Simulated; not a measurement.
# Electron–phonon coupling of BaBi₃ on finer and finer meshes

BaBi₃ (space group Pm3̄m, No. 221); a = 5.056 Å. Computed with PBEsol. λ is the coupling constant of electrons and phonons, and the mesh of the coupling is the one on which the scattering of electrons was summed.

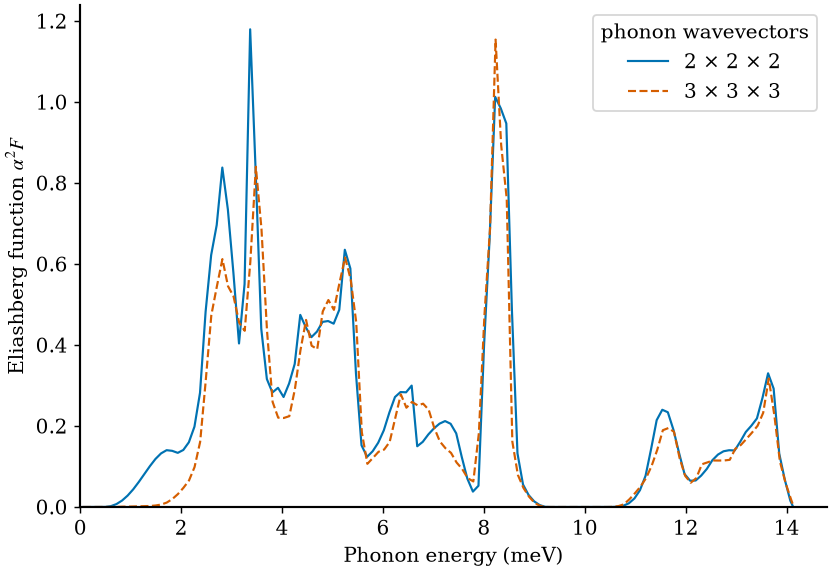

| phonon wavevectors | k-points | mesh of the coupling | λ | resistivity at 300 K (μΩ cm) |
| --- | --- | --- | --- | --- |
| 2 × 2 × 2 | 6 × 6 × 6 | 8 × 8 × 8 | 1.432 | 47.8 |
| 3 × 3 × 3 | 9 × 9 × 9 | 16 × 16 × 16 | 1.121 | 40.3 |

From the coarser to the finer set of meshes λ goes from 1.432 to 1.121, a change of 21.7 %. The meshes of electrons and phonons grow together, so the change belongs to both. Halving the mesh of the coupling within the last run changes λ by 7 %, so it is settled no better than that. How far the last value still is from that of endlessly fine meshes can't be read off these runs.

Spin–orbit coupling is left out; with Bi in the crystal it can change these values noticeably.

The structure is taken as given: this run doesn't tell whether it is the form that the compound takes at room conditions.

What the underlying runs cost (DFPT phonons and electron-phonon coupling, PBEsol, BaBi3, 4 atoms, cutoff 420 eV), all on 1 × NVIDIA GB200 (shared by up to 2 runs) with 16 threads of Arm Neoverse V2, shared host:

| k-mesh | q-mesh | dense mesh | wall time |
| --- | --- | --- | --- |
| 6×6×6 | 2×2×2 | 8×8×8 | 23 s |
| 9×9×9 | 3×3×3 | 16×16×16 | 57 s |
